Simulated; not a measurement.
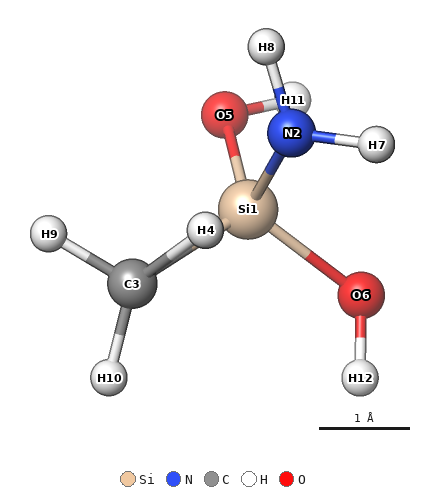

Figure 1. The structure as given in the input (ball-and-stick view, seen at a tilt; atoms are numbered from 1 in the order of the input). Bond lengths as drawn: C–H 1.09 to 1.30 Å, C–Si 1.81 Å, H–N 1.01 Å, H–O 0.96 Å, N–Si 1.78 Å and O–Si 1.64 to 1.65 Å.

## Geometry relaxation, with input and output: CH7NO2Si (part 1 of 2)

CH7NO2Si, computed with RKS PBE0-D4/def2-TZVP.

The geometry is a transition state displaced along its imaginary mode. The reaction was set up to form N2–H4 and to break Si1–N2 and C3–H4 (atoms counted from 1 in the order of the input); sticks are drawn by distance alone. Figures and captions count atoms from 1; the log counts them from 0 in places.

Input file:
```yaml
crystal:
  periodic: [false, false, false]
  atoms:
    - {symbol: Si, position_ang: [-0.351425, 0.308760, -0.140201]}
    - {symbol: N, position_ang: [1.219740, 0.321879, 0.698144]}
    - {symbol: C, position_ang: [-0.430731, -1.474754, 0.151664]}
    - {symbol: H, position_ang: [0.767134, -1.056993, 0.423290]}
    - {symbol: O, position_ang: [-1.374106, 1.421251, 0.498047]}
    - {symbol: O, position_ang: [-0.083319, 0.756679, -1.704465]}
    - {symbol: H, position_ang: [2.028801, 0.648411, 0.187424]}
    - {symbol: H, position_ang: [1.270636, 0.643724, 1.657523]}
    - {symbol: H, position_ang: [-0.841489, -1.767025, 1.120399]}
    - {symbol: H, position_ang: [-0.876346, -2.136010, -0.609173]}
    - {symbol: H, position_ang: [-1.363409, 2.277768, 0.071771]}
    - {symbol: H, position_ang: [0.034513, 0.056310, -2.354421]}
basis:
  gaussian: {orbitals: def2-TZVP}
hamiltonian: {xc: pbe0, dispersion: d4}
relax: {f_tol: 0.005, max_steps: 200}
```

Launched with:
```bash
dft run in.yaml --threads 8 --pin off --events-out ev --progress --plain --max-ram 19148MiB
```

What the program printed:
```
Functional definition: PBE0
  name "PBE0"
  cite "Adamo & Barone, J. Chem. Phys. 110, 6158 (1999) doi:10.1063/1.478522"
  cite "Perdew, Burke & Ernzerhof, Phys. Rev. Lett. 77, 3865 (1996) doi:10.1103/PhysRevLett.77.3865"
  parent pbe
  parameter a = 0.25
  parameter kappa = 0.804
  parameter beta = 0.06672455060314922
  exchange = (1 - a)*pbe_x(kappa = kappa, mu = beta*pi^2/3) + a*exact_x
  correlation = pbe_c(beta = beta)
1213 factors; their error is unknown
mean field evaluation 1: about -14591.6676 eV, gradient 9.4e1 eV
mean field evaluation 2: about -14580.3830 eV, gradient 1.2e2 eV
mean field evaluation 4: about -14607.1586 eV, gradient 5.4e0 eV
mean field evaluation 8: about -14607.2209 eV, gradient 6.4e-2 eV
mean field evaluation 16: about -14607.2595 eV, gradient 2.5e-4 eV
mean field -14607.25951807 eV, -536.8068861331 hartree, gradient 3.6e-5 eV, S^2 0.000000; 0 other end points of the search recorded, 0 dependent functions left out
the calculation of the forces begins
reference -14607.25954829 eV, -536.8068872437 hartree; 25, 25 occupied and 178, 178 virtual orbitals, 1213 factors
relax step   1: F+E_penalty+E_count = -14607.46006002 eV  Δ(F+E_penalty+E_count) = +0.000e0 eV  max|allowed force component| = 2.792e0 eV/Å  Δτ_max = 0.0000 Å  (28 SCF iters, accepted)
these checks for a lower state are left out or cut short: starts, cluster_reference, orbital_swaps, neighbouring_geometries, increment
1213 factors; their error is unknown
mean field -14607.79840955 eV, -536.8266900296 hartree, gradient 1.1e-5 eV, S^2 0.000000; 0 other end points of the search recorded, 0 dependent functions left out
[... from here on the field's lines of each further geometry are left out, up to the last ...]
relax step   2: F+E_penalty+E_count = -14607.99858996 eV  Δ(F+E_penalty+E_count) = -5.385e-1 eV  max|allowed force component| = 2.631e0 eV/Å  Δτ_max = 0.1340 Å  (31 SCF iters, accepted)
relax step   3: F+E_penalty+E_count = -14608.65095090 eV  Δ(F+E_penalty+E_count) = -6.524e-1 eV  max|allowed force component| = 1.899e0 eV/Å  Δτ_max = 0.1949 Å  (30 SCF iters, accepted)
relax step   4: F+E_penalty+E_count = -14609.04921135 eV  Δ(F+E_penalty+E_count) = -3.983e-1 eV  max|allowed force component| = 1.425e0 eV/Å  Δτ_max = 0.1958 Å  (29 SCF iters, accepted)
relax step   5: F+E_penalty+E_count = -14609.39832057 eV  Δ(F+E_penalty+E_count) = -3.491e-1 eV  max|allowed force component| = 6.751e-1 eV/Å  Δτ_max = 0.1999 Å  (30 SCF iters, accepted)
relax step   6: F+E_penalty+E_count = -14609.58458095 eV  Δ(F+E_penalty+E_count) = -1.863e-1 eV  max|allowed force component| = 4.104e-1 eV/Å  Δτ_max = 0.2000 Å  (29 SCF iters, accepted)
relax step   7: F+E_penalty+E_count = -14609.67157884 eV  Δ(F+E_penalty+E_count) = -8.700e-2 eV  max|allowed force component| = 1.265e-1 eV/Å  Δτ_max = 0.2000 Å  (28 SCF iters, accepted)
relax step   8: F+E_penalty+E_count = -14609.68902500 eV  Δ(F+E_penalty+E_count) = -1.745e-2 eV  max|allowed force component| = 5.524e-1 eV/Å  Δτ_max = 0.1611 Å  (29 SCF iters, accepted)
relax step   9: F+E_penalty+E_count = -14609.70978516 eV  Δ(F+E_penalty+E_count) = -2.076e-2 eV  max|allowed force component| = 2.226e-1 eV/Å  Δτ_max = 0.0707 Å  (30 SCF iters, accepted)
relax step  10: F+E_penalty+E_count = -14609.73245158 eV  Δ(F+E_penalty+E_count) = -2.267e-2 eV  max|allowed force component| = 2.908e-1 eV/Å  Δτ_max = 0.1999 Å  (36 SCF iters, accepted)
relax step  11: F+E_penalty+E_count = -14609.71551366 eV  Δ(F+E_penalty+E_count) = +1.694e-2 eV  max|allowed force component| = 5.278e-1 eV/Å  Δτ_max = 0.2000 Å  (36 SCF iters, rejected (line search))
relax step  12: F+E_penalty+E_count = -14609.74969236 eV  Δ(F+E_penalty+E_count) = -1.724e-2 eV  max|allowed force component| = 1.545e-1 eV/Å  Δτ_max = 0.1000 Å  (29 SCF iters, accepted)
relax step  13: F+E_penalty+E_count = -14609.75684480 eV  Δ(F+E_penalty+E_count) = -7.152e-3 eV  max|allowed force component| = 4.907e-2 eV/Å  Δτ_max = 0.1000 Å  (29 SCF iters, accepted)
relax step  14: F+E_penalty+E_count = -14609.75651199 eV  Δ(F+E_penalty+E_count) = +3.328e-4 eV  max|allowed force component| = 2.648e-1 eV/Å  Δτ_max = 0.0308 Å  (31 SCF iters, rejected (line search))
relax step  15: F+E_penalty+E_count = -14609.75733395 eV  Δ(F+E_penalty+E_count) = -4.891e-4 eV  max|allowed force component| = 1.031e-1 eV/Å  Δτ_max = 0.0150 Å  (31 SCF iters, accepted)
relax step  16: F+E_penalty+E_count = -14609.75781836 eV  Δ(F+E_penalty+E_count) = -4.844e-4 eV  max|allowed force component| = 1.453e-2 eV/Å  Δτ_max = 0.0272 Å  (31 SCF iters, accepted)
relax step  17: F+E_penalty+E_count = -14609.75788193 eV  Δ(F+E_penalty+E_count) = -6.357e-5 eV  max|allowed force component| = 6.421e-3 eV/Å  Δτ_max = 0.0111 Å  (32 SCF iters, accepted)
relax step  18: F+E_penalty+E_count = -14609.75789653 eV  Δ(F+E_penalty+E_count) = -1.460e-5 eV  max|allowed force component| = 5.098e-3 eV/Å  Δτ_max = 0.0067 Å  (32 SCF iters, accepted)
the calculation of the forces begins
reference -14609.55351287 eV, -536.8911888870 hartree; 25, 25 occupied and 178, 178 virtual orbitals, 1213 factors
relax step  19: F+E_penalty+E_count = -14609.75790000 eV  Δ(F+E_penalty+E_count) = -3.473e-6 eV  max|allowed force component| = 2.822e-3 eV/Å  Δτ_max = 0.0010 Å  (33 SCF iters, accepted)
1213 factors; their error is unknown
mean field evaluation 160: about -14609.5136 eV, gradient 2.5e-1 eV
```

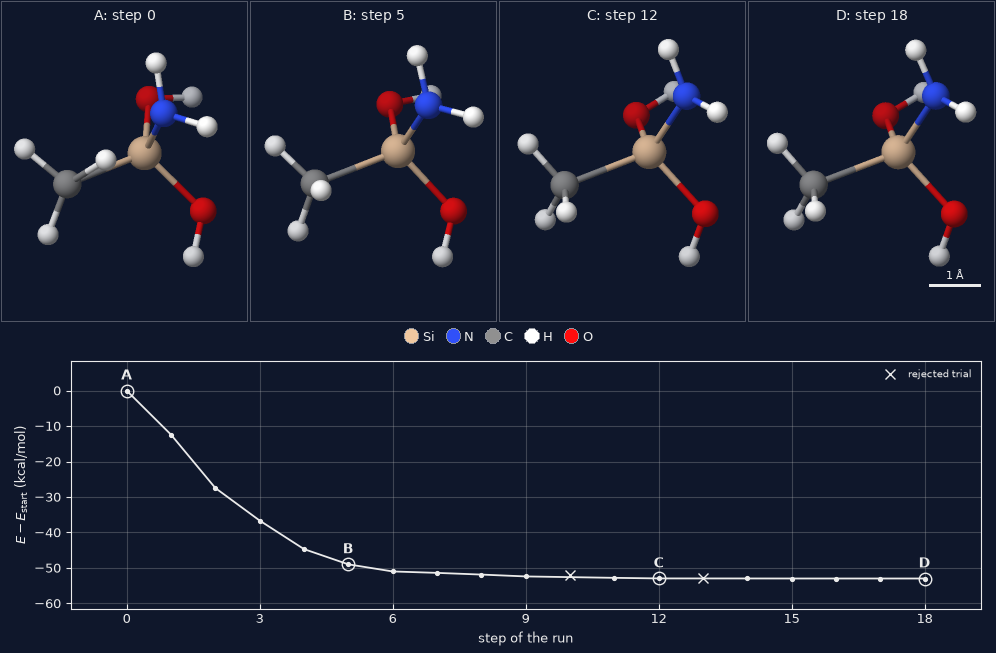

Figure 2. Frames of the relaxation (ball-and-stick view, seen at a tilt) above the curves, on which the letters mark them (the first geometry is step 0 here and step 1 in the log).

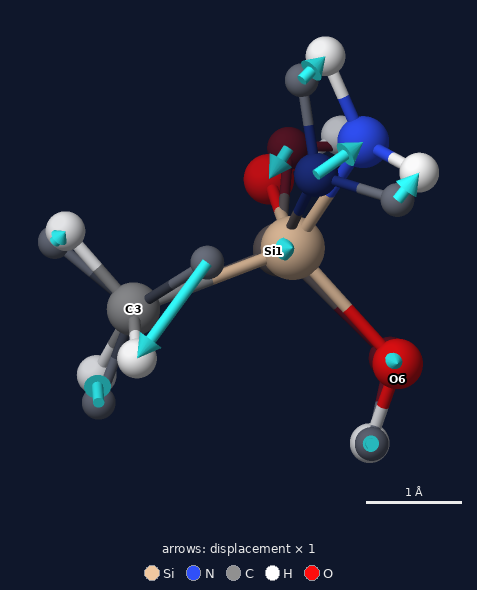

Figure 3. Start (faint) and end (solid) with the displacements as teal arrows, at true length (ball-and-stick view, seen at a tilt). The two geometries are laid on each other by the best rigid fit. The atom that moves furthest after the best rigid fit is H4 (1.25 Å). By element the largest moves are H 1.25 Å, N 0.65 Å, O 0.50 Å, Si 0.29 Å, C 0.03 Å. Distances before and after: C3–H4 1.297 → 1.092 Å, Si1–N2 1.781 → 1.705 Å, Si1–C3 1.809 → 1.857 Å, C3–H10 1.102 → 1.093 Å. Among the angles that change: Si1–C3–H4 71.1° → 110.9°, N2–Si1–C3 88.3° → 117.5°, H4–C3–H10 135.3° → 108.4°. After 18 geometry steps the energy has fallen by 53.0 kcal/mol. The largest force component goes from 2.8 to 0.0028 eV/Å. The line search rejected the trial steps at points 10, 13 (counted from 0) and went back. (Atoms are counted from 1 in the order of the input.)

```
mean field -14609.55348174 eV, -536.8911877429 hartree, gradient 1.4e-5 eV, S^2 0.000000; 1 other end points of the search recorded, 0 dependent functions left out
the calculation of the forces begins
reference -14609.55351287 eV, -536.8911888870 hartree; 25, 25 occupied and 178, 178 virtual orbitals, 1213 factors
Total energy: -14609.75793113 eV, -536.8987011196 hartree
Atom 0 at    -0.060900     0.307993    -0.135405 Å, force     0.000402     0.000265    -0.002822 eV/Å
Atom 1 at     1.254562     0.978685     0.717637 Å, force    -0.000247    -0.000019     0.000216 eV/Å
Atom 2 at    -0.457489    -1.480921     0.165835 Å, force    -0.000156    -0.000876     0.001118 eV/Å
Atom 3 at     0.390462    -2.117831    -0.096265 Å, force    -0.000369     0.001046     0.000298 eV/Å
Atom 4 at    -1.440588     1.093566     0.294787 Å, force    -0.000743    -0.001869     0.000012 eV/Å
Atom 5 at     0.383649     0.552684    -1.702762 Å, force     0.000411     0.000257     0.000212 eV/Å
Atom 6 at     2.183006     0.948913     0.332114 Å, force     0.000188    -0.000109    -0.001059 eV/Å
Atom 7 at     1.259972     1.050435     1.720224 Å, force     0.000232     0.000459     0.001218 eV/Å
Atom 8 at    -0.694413    -1.649232     1.219249 Å, force    -0.000487    -0.001119    -0.000118 eV/Å
Atom 9 at    -1.323825    -1.802950    -0.418394 Å, force     0.000174     0.000911     0.000366 eV/Å
Atom 10 at    -1.391032     2.051189     0.271876 Å, force     0.000510     0.000847     0.000218 eV/Å
Atom 11 at    -0.103406     0.067469    -2.368894 Å, force     0.000085     0.000206     0.000339 eV/Å
Dipole moment:     0.127280    -0.075100     0.046786 e Å
```

Trajectory as extended XYZ (Å, eV, eV/Å), 18 of the 19 frames kept, from step=1 to step=19:
```
12
Properties=species:S:1:pos:R:3:forces:R:3 step=1 energy=-14607.46006
Si   -0.3514    0.3088   -0.1402   -0.0396   0.4450  -0.0165
N     1.2197    0.3219    0.6981    0.8545   1.8759   0.4182
C    -0.4307   -1.4748    0.1517    0.0953   0.1651   0.1103
H     0.7671   -1.0570    0.4233   -1.5294  -2.7922  -0.7950
O    -1.3741    1.4213    0.4980   -0.0080  -0.2800   0.0284
O    -0.0833    0.7567   -1.7045    0.0583  -0.2471  -0.1037
H     2.0288    0.6484    0.1874   -0.0035   0.1362   0.0468
H     1.2706    0.6437    1.6575    0.0017   0.1028  -0.1156
H    -0.8415   -1.7670    1.1204    0.0270   0.1150   0.1061
H    -0.8763   -2.1360   -0.6092    0.6198   0.1726   0.1404
H    -1.3634    2.2778    0.0718   -0.0322   0.1221  -0.0368
H     0.0345    0.0563   -2.3544   -0.0439   0.1846   0.2174
12
Properties=species:S:1:pos:R:3:forces:R:3 step=2 energy=-14607.99859
Si   -0.3350    0.3095   -0.1241    0.5995   0.6758   0.0884
N     1.2485    0.3567    0.6971    0.3098   1.5362   0.1565
C    -0.4685   -1.4793    0.1499    0.9735   0.3541   0.5335
H     0.7191   -1.1809    0.4056   -2.1025  -2.6313  -0.8102
O    -1.3684    1.4126    0.5105   -0.1050  -0.2493   0.0280
O    -0.0727    0.7509   -1.6896    0.0007  -0.1348  -0.0701
H     2.0389    0.7077    0.1719   -0.0831   0.1196   0.0277
H     1.2972    0.7159    1.6425   -0.0085   0.0665  -0.0902
H    -0.9077   -1.7600    1.1114    0.0240   0.0437  -0.0365
H    -0.8291   -2.1568   -0.6321    0.4253   0.1645   0.1207
H    -1.3592    2.2743    0.0902   -0.0111   0.0005   0.0095
H     0.0369    0.0494   -2.3334   -0.0227   0.0546   0.0427
12
Properties=species:S:1:pos:R:3:forces:R:3 step=3 energy=-14608.65095
Si   -0.3117    0.3240   -0.1161    1.1154   0.7976   0.2929
N     1.2707    0.4013    0.6999   -0.6583   0.8640  -0.1696
C    -0.4646   -1.4709    0.1615   -0.6880  -0.0799  -0.0581
H     0.6091   -1.3358    0.3623    0.0200  -1.8989  -0.2754
O    -1.3694    1.4054    0.5125   -0.1678  -0.2105   0.0024
O    -0.0661    0.7510   -1.6877   -0.0336  -0.0451   0.0120
H     2.0460    0.7492    0.1770    0.3768   0.3310  -0.2935
H     1.3144    0.7573    1.6362    0.0027   0.2009   0.2856
H    -0.9150   -1.7459    1.1127   -0.1542  -0.0251   0.0631
H    -0.7852   -2.1545   -0.6317    0.1956   0.2056   0.1710
H    -1.3647    2.2722    0.0987   -0.0050  -0.0883   0.0496
H     0.0366    0.0467   -2.3251   -0.0036  -0.0513  -0.0801
12
Properties=species:S:1:pos:R:3:forces:R:3 step=4 energy=-14609.04921
Si   -0.2722    0.3422   -0.1097    0.9539   0.2576   0.2880
N     1.2850    0.4615    0.7035    0.7301   1.4247  -0.1745
C    -0.4866   -1.4662    0.1637   -0.1965   0.1219   0.1865
H     0.5858   -1.5278    0.3316    0.1397  -1.0313  -0.0673
O    -1.3761    1.3833    0.5084   -0.1319  -0.1461  -0.0013
O    -0.0591    0.7496   -1.6919    0.0394   0.0000   0.0573
H     2.0943    0.8210    0.1561   -1.0691  -0.2878   0.7760
H     1.3222    0.8087    1.6712    0.0218  -0.1677  -0.8577
H    -0.9473   -1.7403    1.1126   -0.1913   0.0243  -0.0280
H    -0.8043   -2.1306   -0.6284   -0.2775  -0.0240  -0.1834
H    -1.3774    2.2573    0.1085   -0.0149  -0.1072   0.0729
H     0.0357    0.0414   -2.3256   -0.0038  -0.0645  -0.0686
12
Properties=species:S:1:pos:R:3:forces:R:3 step=5 energy=-14609.39832
Si   -0.2063    0.3217   -0.1051    0.5307   0.6751   0.1063
N     1.3158    0.5551    0.7015    0.0876   0.5988  -0.1556
C    -0.4823   -1.4662    0.1624   -0.1962  -0.2261   0.0728
H     0.5712   -1.7190    0.2752   -0.0229  -0.6332   0.0039
O    -1.3751    1.3039    0.5075   -0.0439  -0.2321  -0.0163
O    -0.0181    0.7302   -1.6936    0.1199  -0.0605   0.0828
H     2.1006    0.9326    0.1785   -0.3246  -0.0518   0.2280
H     1.3377    0.8675    1.6664    0.0046  -0.0431  -0.3231
H    -0.9769   -1.6772    1.1118   -0.0201  -0.0119   0.0288
H    -0.9409   -2.0681   -0.6188   -0.1274   0.0728  -0.0739
H    -1.3940    2.1939    0.1484    0.0063  -0.0696   0.0481
H     0.0683    0.0257   -2.3344   -0.0142  -0.0184  -0.0018
```

Cost: the PBE0-D4/def2-TZVP run behind this (12 atoms in its input) took 36 s on 8 threads of Arm Neoverse V1. The host was shared, so the time is rough. The program was a development build.
